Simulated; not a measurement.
# Infrared lines of PbF₂

Fluorocronite (PbF₂), cubic, space group Fm3̄m (No. 225), a = 6.001 Å. The modes were computed with PBE by linear response (a plane-wave cutoff of 420 eV and 6 × 6 × 6 k-points), at the computed lattice constants. Each line is drawn with a width of 6 cm⁻¹, chosen for the plot; the lines are those of transverse modes, and the longitudinal ones of polar modes lie higher.

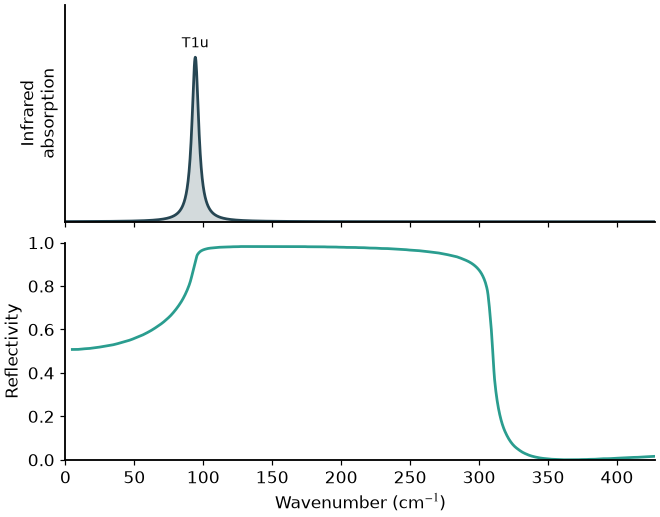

**At which wavenumber is the strongest infrared line?** 94.2 cm⁻¹.

**How many lines does the infrared spectrum show, counting those above 3 % of the strongest?** One, although there are 6 optical modes at the zone centre.

```
frequency (cm⁻¹)  modes  symmetry  infrared (strongest = 100)
            94.2      3       T1u                         100
           236.2      3       T2g                           0
```

More than 80 % of the light is reflected from about 90 to 305 cm⁻¹: the reststrahlen band. The reflectivity treats each mode as an oscillator whose damping is assumed to be 2 % of its frequency.

Run time: 6.3 s on 4 threads of Arm Neoverse V1, shared host (DFPT phonons, PBE, PbF2, 3 atoms, k-mesh 6×6×6, cutoff 420 eV).
